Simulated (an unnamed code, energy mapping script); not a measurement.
**FeP: exchange couplings from total energies**

Wanted: the magnetic order of FeP, its couplings and an estimate of its ordering temperature, by PBEsol.

Main program and level: unnamed code; PBEsol; plane waves, collinear spin, no spin–orbit coupling.

In doubt: warnings of the run leave room for a lower electronic state (steps 2, 5, 6), so energies may not be the lowest and differences between runs may mislead.

## (1) The starting structure

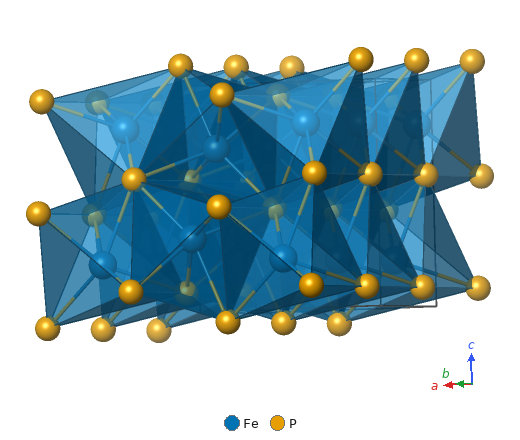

Start, viewed from a free direction; iron blue, phosphorus orange. 1×3×1 cells are drawn. Some periodic images of atoms are drawn too.

As a file:

```cif
data_structure
_symmetry_space_group_name_H-M 'Pnma'
_symmetry_Int_Tables_number 62
_cell_length_a 5.1870
_cell_length_b 3.0930
_cell_length_c 5.7930
_cell_angle_alpha 90.000
_cell_angle_beta 90.000
_cell_angle_gamma 90.000
_cell_volume 92.94
loop_
_atom_site_label
_atom_site_type_symbol
_atom_site_symmetry_multiplicity
_atom_site_Wyckoff_symbol
_atom_site_fract_x
_atom_site_fract_y
_atom_site_fract_z
_atom_site_occupancy
Fe1 Fe 4 c 0.99500 0.75000 0.20000 1
P1 P 4 c 0.81000 0.75000 0.57000 1
```

No correction acts on the open shell here, which makes this the cheap baseline.

## (2) Order 1: parallel, cell A of 8 atoms

The parallel order is the zero of energy for this cell and mesh.

input.yaml

```yaml
crystal:
  lattice:
    - [0.0, -3.093, 0.0]
    - [-5.187, 0.0, 0.0]
    - [0.0, 0.0, -5.793]
  atoms:
    - { symbol: Fe, position: [0.25, 0.005, 0.8], spin: 2.8 }
    - { symbol: Fe, position: [0.75, 0.995, 0.2], spin: 2.8 }
    - { symbol: Fe, position: [0.75, 0.495, 0.3], spin: 2.8 }
    - { symbol: Fe, position: [0.25, 0.505, 0.7], spin: 2.8 }
    - { symbol: P, position: [0.25, 0.19, 0.43] }
    - { symbol: P, position: [0.75, 0.81, 0.57] }
    - { symbol: P, position: [0.75, 0.31, 0.93] }
    - { symbol: P, position: [0.25, 0.69, 0.07] }
magnetization:
  spin_polarized: true
kpoints:
  mp_grid: { grid: [10, 6, 5] }
hamiltonian:
  xc: pbesol
scf:
  occupations: { method: fermi_dirac, width: 0.1 }
output:
  eigenvalues: true
```

The run is started by

```bash
$ dft run input.yaml --threads 4 --pin off --max-ram 14336MiB --backend cpu --events-out ev --progress --plain --runs-dir out
```

Numbers of over 12 decimals in the logs are rounded to 6 here.

Log:

```text
Engine: dft, aarch64-unknown-linux-gnu
Pseudopotentials: kind: paw
Pseudopotential: Fe, paw, valence charge 16, recommended cutoff 420 eV (normal), Fe.paw
Pseudopotential: P, paw, valence charge 5, recommended cutoff 420 eV (normal), P.paw
Functional definition: PBEsol
  exchange = pbesol_x
  correlation = pbesol_c
Crystal: 8 atoms, lattice volume = 92.939 Å³
Basis set: ecut = 420 eV, 1817 PW (Γ)
Bands: 58, of which v1, the nominal top of the filled ones, is band 42 counted from 1 (41 counted from 0)
Symmetry: 8 space group operations
Space group: Pnma (ITA 62), of the structure as read, at distance tolerance 4.5e-5 Å
Magnetic group: BNS 62.441 (UNI 539), of the structure as read, at distance tolerance 4.5e-5 Å
k-points: 72 of 300
Non-local potential: Fe, projectors of the file, l = 0: 3, l = 1: 2, l = 2: 3, l = 3: 1
Non-local potential: P, projectors of the file, l = 0: 2, l = 1: 2, l = 2: 2
PAW form: soft (Blöchl's): semilocal exchange-correlation on the pseudo side does not see the compensation charge
PAW frozen core: Fe, regenerated for the run's functional, and the local potential with it (the file was generated under x = pbe(κ = 0.804, μ = 0.219515), c = pbe(β = 0.066725))
PAW frozen core: P, regenerated for the run's functional, and the local potential with it (the file was generated under x = pbe(κ = 0.804, μ = 0.219515), c = pbe(β = 0.066725))
PAW one-centre angular grid: Fe, 590 points (default); XC on 64 Gauss nodes
PAW one-centre angular grid: P, 110 points (default); XC on 64 Gauss nodes
Initial density: superposition of atomic densities (chi_scale 0.1, normalization cell)
Starting moments: Σ|m| = 11.2 μB on 4 of 8 sites
Initial wavefunctions: pseudopotential atomic-orbital guess
Functional: x = pbesol(κ = 0.804, μ = 0.123457), c = pbesol(β = 0.046)
SCF iter   1: F=—  HF=-20760.860515 eV  |F-HF|=—  |Δ(HF+E_count)|=         —  Δρ=1.93e-1 (↑1.93e-1 ↓1.04e-1)  dr2=6.55e0  dr2_m=1.79e1  M=2.909 μB ∫|m|=3.859 μB  β_m=0.30  ethr=3.10e-3  ⟨swp⟩=6.7  Hψ=32867  notcnv=0  defer=53
Mixer restart at iter 1: flushing history
preconditioner: auto → Kerker (q_TF=auto, 2.683 Å⁻¹)  [metal: Δε(μ)=0.001 eV  Ē_g=8.444 eV  σ=0.100 eV  W_gap=0.00  n_scr=38 (ndim 8)  ℏωp=27.8 eV  f_vac=0.000  D(μ)=5.43/eV (n_scr^D=54)]
spin=Collinear: Kerker preconditioning applied to the charge; magnetization (m = ρ↑ − ρ↓) channel mixes plain (no charge-response kernel on spin).
SCF iter   2: F=—  HF=-20757.291169 eV  |F-HF|=—  |Δ(HF+E_count)|=    3.57e0  Δρ=1.11e-1 (↑1.11e-1 ↓1.03e-1)  dr2=9.19e-1  dr2_m=9.43e0  M=2.736 μB ∫|m|=3.646 μB  β_m=0.57  ethr=3.10e-3  ⟨swp⟩=2.2  Hψ=14031  notcnv=0  defer=503
SCF iter   3: F=—  HF=-20762.027365 eV  |F-HF|=—  |Δ(HF+E_count)|=    4.74e0  Δρ=6.09e-2 (↑6.09e-2 ↓2.82e-2)  dr2=8.89e-1  dr2_m=1.48e0  M=1.930 μB ∫|m|=2.590 μB  β_m=0.60  ethr=1.09e-3  ⟨swp⟩=3.1  Hψ=17242  notcnv=0  defer=503
SCF iter   4: F=—  HF=-20761.599405 eV  |F-HF|=—  |Δ(HF+E_count)|=   4.28e-1  Δρ=1.44e-2 (↑7.99e-3 ↓1.44e-2)  dr2=6.44e-1  dr2_m=1.79e-2  M=1.602 μB ∫|m|=2.044 μB  β_m=0.73  ethr=1.06e-3  ⟨swp⟩=2.6  Hψ=16339  notcnv=0  defer=693
SCF iter   5: F=—  HF=-20761.407612 eV  |F-HF|=—  |Δ(HF+E_count)|=   1.92e-1  Δρ=9.88e-3 (↑6.98e-3 ↓9.88e-3)  dr2=1.82e-1  dr2_m=2.58e-3  M=1.536 μB ∫|m|=1.852 μB  β_m=0.87  ethr=7.67e-4  ⟨swp⟩=2.2  Hψ=12790  notcnv=0  defer=693
SCF iter   6: F=—  HF=-20761.463884 eV  |F-HF|=—  |Δ(HF+E_count)|=   5.63e-2  Δρ=4.24e-3 (↑4.24e-3 ↓3.79e-3)  dr2=4.51e-2  dr2_m=8.01e-5  M=1.569 μB ∫|m|=1.898 μB  β_m=0.93  ethr=2.17e-4  ⟨swp⟩=2.1  Hψ=11638  notcnv=0  defer=748
SCF iter   7: F=—  HF=-20761.470912 eV  |F-HF|=—  |Δ(HF+E_count)|=   7.03e-3  Δρ=1.23e-3 (↑1.23e-3 ↓8.83e-4)  dr2=3.57e-3  dr2_m=3.25e-5  M=1.578 μB ∫|m|=1.907 μB  β_m=0.97  ethr=5.37e-5  ⟨swp⟩=2.0  Hψ=11649  notcnv=0  defer=750
SCF iter   8: F=—  HF=-20761.471144 eV  |F-HF|=—  |Δ(HF+E_count)|=   2.32e-4  Δρ=1.61e-4 (↑1.61e-4 ↓4.81e-5)  dr2=2.85e-5  dr2_m=4.21e-6  M=1.577 μB ∫|m|=1.905 μB  β_m=0.98  ethr=4.25e-6  ⟨swp⟩=2.2  Hψ=11155  notcnv=0  defer=750
SCF iter   9: F=—  HF=-20761.471149 eV  |F-HF|=—  |Δ(HF+E_count)|=   4.25e-6  Δρ=3.03e-5 (↑2.29e-5 ↓3.03e-5)  dr2=2.52e-6  dr2_m=2.64e-8  M=1.576 μB ∫|m|=1.904 μB  β_m=0.99  ethr=3.39e-8  ⟨swp⟩=2.0  Hψ=14094  notcnv=0  defer=750
SCF iter  10: F=—  HF=-20761.471149 eV  |F-HF|=—  |Δ(HF+E_count)|=   7.23e-8  Δρ=6.89e-6 (↑6.89e-6 ↓6.11e-6)  dr2=1.55e-7  dr2_m=4.25e-10  M=1.576 μB ∫|m|=1.904 μB  β_m=1.00  ethr=3.01e-9  ⟨swp⟩=2.1  Hψ=10100  notcnv=0  defer=750
SCF iter  11: F=—  HF=-20761.471149 eV  |F-HF|=—  |Δ(HF+E_count)|=   1.31e-8  Δρ=2.13e-6 (↑2.13e-6 ↓1.66e-6)  dr2=1.22e-8  dr2_m=5.11e-11  M=1.576 μB ∫|m|=1.904 μB  β_m=1.00  ethr=1.85e-10  ⟨swp⟩=2.0  Hψ=9497  notcnv=0  defer=750
SCF iter  12: F=-20761.471149 eV  HF=-20761.471149 eV  |F-HF|=2.66e-9  |Δ(HF+E_count)|=   1.36e-9  Δρ=1.04e-6 (↑7.39e-7 ↓1.04e-6)  dr2=2.73e-9  dr2_m=2.33e-11  M=1.576 μB ∫|m|=1.904 μB  ethr=1.46e-11  ⟨swp⟩=7.1  Hψ=28904  notcnv=0
SCF 1 converged in 12 iterations: F = -20761.471149 eV  dr2 = 2.73e-9
  greatest PAW one-centre occupation: 1.001 electrons in one spin orbital (limit 2), on the Fe atom at site 3 (counted from 0), in its partial waves of l = 1
WARN: an SCF from antiferromagnetic starting moments (2.80, -2.80, -2.80, 2.80, 0.00, 0.00, 0.00, 0.00 Bohr magnetons, atom by atom) was not made, by what the run has read of turns of its moments that order reads lower: the deck asks for what bars it, or types moments that do (magnetization.spin_polarized, in the input reference, names some of the keys), or the run goes by scf.lower_state_search: light, the default, which as a rule tries one only behind a close that has lost an order of both signs, or on which an open d or half-filled 4f shell of a PAW file has lost a moment that was set nearer to Hund's than to what is left; [rest of the remark cut]
SCF converged after 12 iterations
Magnetization: 1.5763 μB (42.7882 up, 41.2118 down)
Absolute magnetization: 1.9037 μB (∫|ρ↑−ρ↓|, with the PAW one-centre terms)
Spin contamination: 0.0300 ħ² per cell (⟨S²⟩ above its minimum at these occupations)
Per-site moments (μB) at R_I (Å): [(0.417625, 0.933024), (0.417625, 0.933024), (0.417625, 0.933024), (0.417625, 0.933024), (-0.020064, 0.933024), (-0.020064, 0.933024), (-0.020064, 0.933024), (-0.020064, 0.933024)]
Free energy (F): -20761.471149 eV
Harris-Foulkes:  -20761.471149 eV  (|F-HF|=2.66e-9)
Internal energy: -20761.313996 eV  (E = F + TS)
E sigma→0 (E₀):  -20761.392573 eV
Entropy (-TS):   -0.157152 eV (-19.644 meV/atom)
Fermi energy:    16.145970 eV
--- Per-component energies (eV) ---
  E_band       = -830.066527
  E_kinetic    = 1721.492343
  E_local      = -10562.809812  (includes V_loc(G=0)·N_el)
  E_nonlocal   = 994.222156
  E_hartree    = 4546.628693
  E_xc         = -726.435937
  E_vxc        = -867.162519  (∫ρ·V_xc dr)
  E_paw        = -7548.588068  (= ΣΔE_a)
  E_vpaw       = -1209.076354  (= ΣTr[D̂ρ^β])
  E_aug_tail   = 0.003458  (compensation charges beyond the density's cutoff)
  E_ewald      = -9186.728022
  E_core_change = 0.901191  (= ΣΔE_core)
  E_smearing   = -0.157152  (= −TS)
  E_closure    = 0.000000  (closes the sum)
  Σ components = -20761.471149   (vs F -20761.471149, Δ=0.00e0)
--- Band table (eV; the first three rows and the last of 144) ---
  k-point 0 ↑: bands = [... 38 lower, 15.1334, 15.3556, 15.3624, 15.7161, 15.7619, 16.3779, 17.5261, 17.6371, ... 12 higher]
  k-point 1 ↑: bands = [... 38 lower, 14.9083, 15.3542, 15.5960, 15.5992, 16.1759, 16.4682, 17.4265, 17.7522, ... 12 higher]
  k-point 2 ↑: bands = [... 38 lower, 14.9573, 15.2686, 15.4439, 15.5440, 16.7153, 17.0659, 17.0752, 17.9569, ... 12 higher]
  k-point 71 ↓: bands = [... 38 lower, 15.5715, 15.5715, 16.4025, 16.4025, 16.4025, 16.4025, 18.2078, 18.2078, ... 12 higher]
```

It took 20 s on 4 threads of Arm Neoverse V2, shared host; peak memory 0.82 GiB; 77 s of CPU time.

The column dr2 measures how far the density is from self-consistency, as an energy; F and HF (Harris–Foulkes) agree once it is small.

Spin moment in the sphere by atom:

| atom | spin moment in the sphere (μB) |
| --- | --- |
| Fe1 | 0.418 |
| Fe2 | 0.418 |
| Fe3 | 0.418 |
| Fe4 | 0.418 |
| P5 | -0.020 |
| P6 | -0.020 |
| P7 | -0.020 |
| P8 | -0.020 |

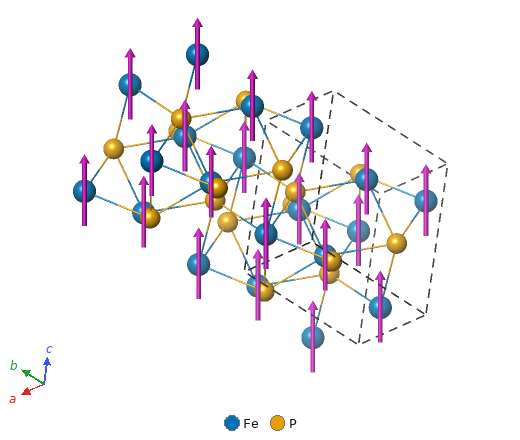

Spin moment in the sphere as arrows, the longest 0.418 μB. Up and down stand for the sign. Arrows give size and sign along the axis of quantisation, drawn up and down the page. 2×2×1 cells are drawn. Some periodic images of atoms are drawn too.

The run ends ferromagnetic.

## (3) Run 2 (compensated +−+−; cell A, 8 atoms)

This order reverses 2 of the 2 neighbours at 2.66 Å, 2 of the 2 neighbours at 2.79 Å and 0 of the 4 neighbours at 4.15 Å, counted for an average magnetic atom.

input.yaml, the sections that differ from step 2:

```yaml
crystal:
  lattice:
    - [0.0, -3.093, 0.0]
    - [-5.187, 0.0, 0.0]
    - [0.0, 0.0, -5.793]
  atoms:
    - { symbol: Fe, position: [0.25, 0.005, 0.8], spin: 2.8 }
    - { symbol: Fe, position: [0.75, 0.995, 0.2], spin: -2.8 }
    - { symbol: Fe, position: [0.75, 0.495, 0.3], spin: 2.8 }
    - { symbol: Fe, position: [0.25, 0.505, 0.7], spin: -2.8 }
    - { symbol: P, position: [0.25, 0.19, 0.43] }
    - { symbol: P, position: [0.75, 0.81, 0.57] }
    - { symbol: P, position: [0.75, 0.31, 0.93] }
    - { symbol: P, position: [0.25, 0.69, 0.07] }
# magnetization, kpoints, hamiltonian, scf, output: as in step 2
```

Log:

```text
[...]
Crystal: 8 atoms, lattice volume = 92.939 Å³
Basis set: ecut = 420 eV, 1817 PW (Γ)
Bands: 58, of which v1, the nominal top of the filled ones, is band 42 counted from 1 (41 counted from 0)
Symmetry: 4 space group operations
[...]
k-points: 72 of 300 (time reversal used)
[...]
Starting moments: Σ|m| = 11.2 μB on 4 of 8 sites
Starting magnetic order: antiferromagnet; an inversion exchanges its spin sublattices: spin-degenerate at every k-point
[...]
SCF iter   1: F=—  HF=-20760.188304 eV  |F-HF|=—  |Δ(HF+E_count)|=         —  Δρ=1.27e-1 (↑1.27e-1 ↓1.27e-1)  dr2=6.38e0  dr2_m=1.13e1  M=0.000 μB ∫|m|=5.100 μB  β_m=0.30  ethr=3.10e-3  ⟨swp⟩=5.6  Hψ=32051  notcnv=0  defer=262
[...]
SCF iter  14: F=-20761.513628 eV  HF=-20761.513628 eV  |F-HF|=6.99e-8  |Δ(HF+E_count)|=   1.42e-9  Δρ=4.24e-6 (↑4.24e-6 ↓4.07e-6)  dr2=7.02e-8  dr2_m=2.08e-10  M=-0.000 μB ∫|m|=2.868 μB  ethr=6.04e-11  ⟨swp⟩=7.4  Hψ=29284  notcnv=0
SCF 1 converged in 14 iterations: F = -20761.513628 eV  dr2 = 7.02e-8
[...]
SCF converged after 14 iterations
Magnetization: -0.0000 μB (42.0000 up, 42.0000 down)
Absolute magnetization: 2.8674 μB (∫|ρ↑−ρ↓|, with the PAW one-centre terms)
[...]
Per-site moments (μB) at R_I (Å): [(0.645769, 0.933024), (-0.645776, 0.933024), (0.645769, 0.933024), (-0.645776, 0.933024), (0.000227535, 0.933024), (-0.000226766, 0.933024), (0.000227535, 0.933024), (-0.000226766, 0.933024)]
Free energy (F): -20761.513628 eV
[...]
Internal energy: -20761.401852 eV  (E = F + TS)
E sigma→0 (E₀):  -20761.457740 eV
Entropy (-TS):   -0.111776 eV (-13.972 meV/atom)
Fermi energy:    16.130696 eV
[...]
--- Band table (eV; the first three rows and the last of 144) ---
  k-point 0 ↑: bands = [... 38 lower, 15.1630, 15.5031, 15.5235, 15.9035, 15.9420, 16.6092, 17.7282, 17.8145, ... 12 higher]
  k-point 1 ↑: bands = [... 38 lower, 15.0434, 15.5188, 15.7326, 15.7987, 16.3072, 16.7031, 17.6282, 17.9070, ... 12 higher]
  k-point 2 ↑: bands = [... 38 lower, 15.2335, 15.5181, 15.5986, 15.6915, 16.9514, 17.1775, 17.2888, 18.0412, ... 12 higher]
  k-point 71 ↓: bands = [... 38 lower, 15.4729, 15.4729, 15.5850, 15.5850, 16.5111, 16.5111, 18.0486, 18.0486, ... 12 higher]
```

It took 35 s on 4 threads; peak memory 0.8 GiB; 2.3 min of CPU time.

Spin moment in the sphere by atom:

| atom | spin moment in the sphere (μB) |
| --- | --- |
| Fe1 | 0.646 |
| Fe2 | -0.646 |
| Fe3 | 0.646 |
| Fe4 | -0.646 |
| P5 | 0.000 |
| P6 | 0.000 |
| P7 | 0.000 |
| P8 | 0.000 |

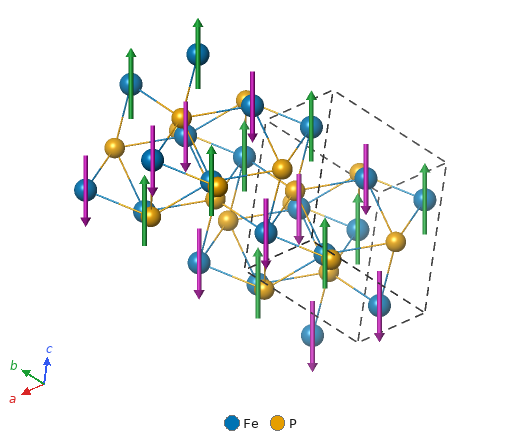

Spin moment in the sphere as arrows, the longest 0.646 μB. Up and down stand for the sign. Arrows give size and sign along the axis of quantisation, drawn up and down the page. The two directions have two colours. 2×2×1 cells are drawn. Some periodic images of atoms are drawn too.

The run ends antiferromagnetic, 16.29 meV a magnetic atom below the parallel order of its cell (energies taken at zero occupation width, not the printed F).

## (4) Compensated +−−+ start in cell A (8 atoms)

This order reverses 0 of the 2 neighbours at 2.66 Å, 2 of the 2 neighbours at 2.79 Å and 4 of the 4 neighbours at 4.15 Å, counted for an average magnetic atom.

input.yaml, the sections that differ from step 3:

```yaml
crystal:
  lattice:
    - [0.0, -3.093, 0.0]
    - [-5.187, 0.0, 0.0]
    - [0.0, 0.0, -5.793]
  atoms:
    - { symbol: Fe, position: [0.25, 0.005, 0.8], spin: 2.8 }
    - { symbol: Fe, position: [0.75, 0.995, 0.2], spin: -2.8 }
    - { symbol: Fe, position: [0.75, 0.495, 0.3], spin: -2.8 }
    - { symbol: Fe, position: [0.25, 0.505, 0.7], spin: 2.8 }
    - { symbol: P, position: [0.25, 0.19, 0.43] }
    - { symbol: P, position: [0.75, 0.81, 0.57] }
    - { symbol: P, position: [0.75, 0.31, 0.93] }
    - { symbol: P, position: [0.25, 0.69, 0.07] }
# magnetization, kpoints, hamiltonian, scf, output: as in step 3
```

Log:

```text
[...]
Crystal: 8 atoms, lattice volume = 92.939 Å³
Basis set: ecut = 420 eV, 1817 PW (Γ)
Bands: 58, of which v1, the nominal top of the filled ones, is band 42 counted from 1 (41 counted from 0)
Symmetry: 4 space group operations
[...]
k-points: 72 of 300 (time reversal used)
[...]
Starting moments: Σ|m| = 11.2 μB on 4 of 8 sites
[...]
k-point 0 ↑: bands = [... 38 lower, 15.2725, 15.4353, 15.5303, 15.9280, 15.9925, 16.5247, 17.7807, 17.7861, ... 12 higher]
  k-point 1 ↑: bands = [... 38 lower, 15.0703, 15.4074, 15.8188, 15.8440, 16.2965, 16.6207, 17.6711, 17.8932, ... 12 higher]
  k-point 2 ↑: bands = [... 38 lower, 15.0973, 15.4524, 15.5930, 15.8162, 16.8404, 17.1709, 17.3639, 18.0391, ... 12 higher]
  k-point 71 ↓: bands = [... 38 lower, 15.5265, 15.5265, 15.5663, 15.5663, 16.4861, 16.4861, 18.1039, 18.1039, ... 12 higher]
[key lines of the parts left out:]
SCF converged after 14 iterations
Magnetization: 0.0000 μB (42.0000 up, 42.0000 down)
Free energy (F): -20761.505892 eV
Fermi energy:    16.123791 eV
```

Wall time 34 s (4 threads); peak memory 0.8 GiB.

The run ends antiferromagnetic, 13.79 meV a magnetic atom below the parallel order of its cell (energies taken at zero occupation width, not the printed F).

## (5) Run 4 (compensated ++−−; cell A, 8 atoms)

This order reverses 2 of the 2 neighbours at 2.66 Å, 0 of the 2 neighbours at 2.79 Å and 4 of the 4 neighbours at 4.15 Å, counted for an average magnetic atom.

input.yaml, the sections that differ from step 4:

```yaml
crystal:
  lattice:
    - [0.0, -3.093, 0.0]
    - [-5.187, 0.0, 0.0]
    - [0.0, 0.0, -5.793]
  atoms:
    - { symbol: Fe, position: [0.25, 0.005, 0.8], spin: 2.8 }
    - { symbol: Fe, position: [0.75, 0.995, 0.2], spin: 2.8 }
    - { symbol: Fe, position: [0.75, 0.495, 0.3], spin: -2.8 }
    - { symbol: Fe, position: [0.25, 0.505, 0.7], spin: -2.8 }
    - { symbol: P, position: [0.25, 0.19, 0.43] }
    - { symbol: P, position: [0.75, 0.81, 0.57] }
    - { symbol: P, position: [0.75, 0.31, 0.93] }
    - { symbol: P, position: [0.25, 0.69, 0.07] }
# magnetization, kpoints, hamiltonian, scf, output: as in step 4
```

Log:

```text
[...]
Crystal: 8 atoms, lattice volume = 92.939 Å³
Basis set: ecut = 420 eV, 1817 PW (Γ)
Bands: 58, of which v1, the nominal top of the filled ones, is band 42 counted from 1 (41 counted from 0)
Symmetry: 4 space group operations
[...]
k-points: 96 of 300
[...]
Starting moments: Σ|m| = 11.2 μB on 4 of 8 sites
[...]
k-point 0 ↑: bands = [... 38 lower, 15.1851, 15.3394, 15.6925, 15.8803, 15.9899, 16.5865, 17.6814, 17.8396, ... 12 higher]
  k-point 1 ↑: bands = [... 38 lower, 15.0486, 15.4725, 15.7847, 15.8412, 16.2923, 16.6794, 17.6077, 17.9132, ... 12 higher]
  k-point 2 ↑: bands = [... 38 lower, 15.1427, 15.5438, 15.5741, 15.7488, 16.9181, 17.1553, 17.2807, 18.0483, ... 12 higher]
  k-point 95 ↓: bands = [... 38 lower, 15.4300, 15.4300, 15.5981, 15.5981, 16.4667, 16.4667, 18.0669, 18.0669, ... 12 higher]
[key lines of the parts left out:]
SCF converged after 14 iterations
Magnetization: 0.0000 μB (42.0000 up, 42.0000 down)
Free energy (F): -20761.500616 eV
Fermi energy:    16.157340 eV
```

The job ended after 28 s (4 threads; peak memory 0.96 GiB; 1.8 min of CPU time).

The run ends antiferromagnetic, 10.30 meV a magnetic atom below the parallel order of its cell (energies taken at zero occupation width, not the printed F).

## (6) Order 5: uncompensated +++−, cell A of 8 atoms

This order reverses 1 of the 2 neighbours at 2.66 Å, 1 of the 2 neighbours at 2.79 Å and 2 of the 4 neighbours at 4.15 Å, counted for an average magnetic atom.

Changes to input.yaml since step 5:

```diff
@@ -8,3 +8,3 @@
     - { symbol: Fe, position: [0.75, 0.995, 0.2], spin: 2.8 }
-    - { symbol: Fe, position: [0.75, 0.495, 0.3], spin: -2.8 }
+    - { symbol: Fe, position: [0.75, 0.495, 0.3], spin: 2.8 }
     - { symbol: Fe, position: [0.25, 0.505, 0.7], spin: -2.8 }
```

Log:

```text
[...]
Crystal: 8 atoms, lattice volume = 92.939 Å³
Basis set: ecut = 420 eV, 1817 PW (Γ)
Bands: 58, of which v1, the nominal top of the filled ones, is band 42 counted from 1 (41 counted from 0)
Symmetry: 2 space group operations
[...]
k-points: 96 of 300 (time reversal used)
[...]
Starting moments: Σ|m| = 11.2 μB on 4 of 8 sites
[...]
k-point 0 ↑: bands = [... 38 lower, 15.1686, 15.3415, 15.5024, 15.8280, 15.8710, 16.4725, 17.6243, 17.7332, ... 12 higher]
  k-point 1 ↑: bands = [... 38 lower, 14.9802, 15.3954, 15.6969, 15.7189, 16.2388, 16.5637, 17.5329, 17.8302, ... 12 higher]
  k-point 2 ↑: bands = [... 38 lower, 15.0317, 15.4463, 15.4549, 15.6746, 16.7960, 17.1182, 17.2004, 18.0001, ... 12 higher]
  k-point 95 ↓: bands = [... 38 lower, 15.5364, 15.5720, 15.5971, 16.4287, 16.4454, 16.4770, 18.1044, 18.1546, ... 12 higher]
[key lines of the parts left out:]
SCF converged after 15 iterations
Magnetization: 0.8282 μB (42.4141 up, 41.5859 down)
Free energy (F): -20761.497212 eV
Fermi energy:    16.141324 eV
```

The job ended after 3.1 min (4 threads; peak memory 3 GiB; 12 min of CPU time).

The run ends ferrimagnetic, 9.87 meV a magnetic atom below the parallel order of its cell (energies taken at zero occupation width, not the printed F).

(Continued in part 2 of 2.)

[Logs and program files are shortened in this print: banners, set-up blocks, solver, clock and traceback lines can be left out without a mark of their own.]

[Logs are printed without paths, hosts, clocks, repeated set-up lines and the standing remarks that a program may print on its own settings, such as how far it seeks lower states.]

[Hosts, paths, dates, database ids (printed as entryN), source tags and the programs' standing remarks are cut or masked in the printed files.]

[Where a cell is said to come from a database of computed structures, the database is the Materials Project.]
